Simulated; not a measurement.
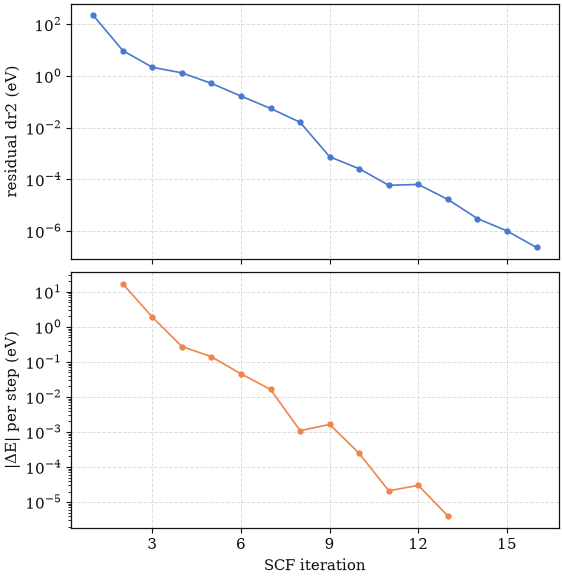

Convergence history. SCF iterations of a calculation: density residual dr2, step-to-step change of the Harris–Foulkes energy. The run: LiMn4Se4 (Amm2, 9 atoms in the cell), by the program, DFT PBE+D3(BJ), scalar-relativistic, plane waves, PAW; cutoff 420 eV, 6×6×6 k-mesh, Gaussian smearing of 0.1 eV, collinear spins. Energy differences below 3 × 10⁻⁶ eV aren't drawn. dr2 is the charge part; the magnetisation has a residual of its own.

It was still iterating, at step 16, when the time limit ended it. The residual is still falling at the last step (down to 2.3 × 10⁻⁷). The program keeps the magnetisation out of the quasi-Newton mixer until iteration 3 and then restarts the mixer with it. From the first spectrum the program read the system as a metal and chose the Kerker preconditioner. The residual starts near 200 and ends near 2 × 10⁻⁷ eV.

Cost: the PBE+D3(BJ) single point behind this (9 atoms in its input) was stopped at its time limit after 2.1 min of wall time on 2 threads of Intel Xeon Platinum 8488C (Sapphire Rapids), with a peak memory of 1.4 GiB. The host was shared, and the program was a development build.
